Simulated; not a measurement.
# S interstitial in CaLa₂S₄: how the atoms around it move

An S interstitial in CaLa₂S₄, a crystal with space group I4̄2d: charge state −1, in a supercell of 57 atoms whose total spin moment was set to 1 μB. The atoms were relaxed with PBEsol.

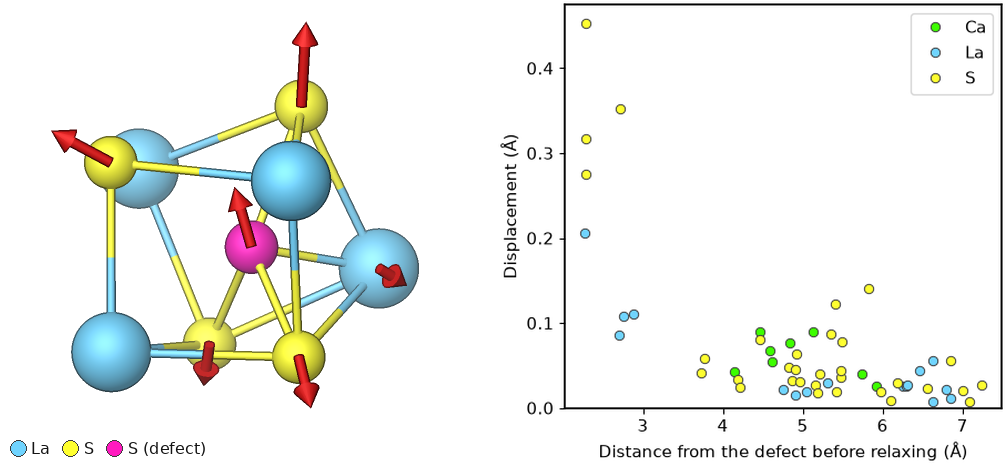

Left: the surroundings of the defect before relaxing, with arrows 3 times as long as the displacements. Right: how far each other atom moves.

The nearest neighbours of the S atom are one La and three S. Their distance from it grows from 2.28 to 2.67 Å on average. Three La and one S from farther out come as near as that, 2.68–2.89 Å away. S itself leaves the site's centre by 0.32 Å. The largest displacement of another atom is 0.45 Å; beyond 6.0 Å, half the shortest distance between a defect and its periodic image, no atom moves by more than 0.06 Å.

Cost of the run (relaxation of atoms, PBEsol, spin-polarised, Ca8La16S33, 57 atoms, charge -1, k-mesh 1×1×1, cutoff 420 eV): 5.8 min of wall time on 4 threads of Arm Neoverse V1, shared host.
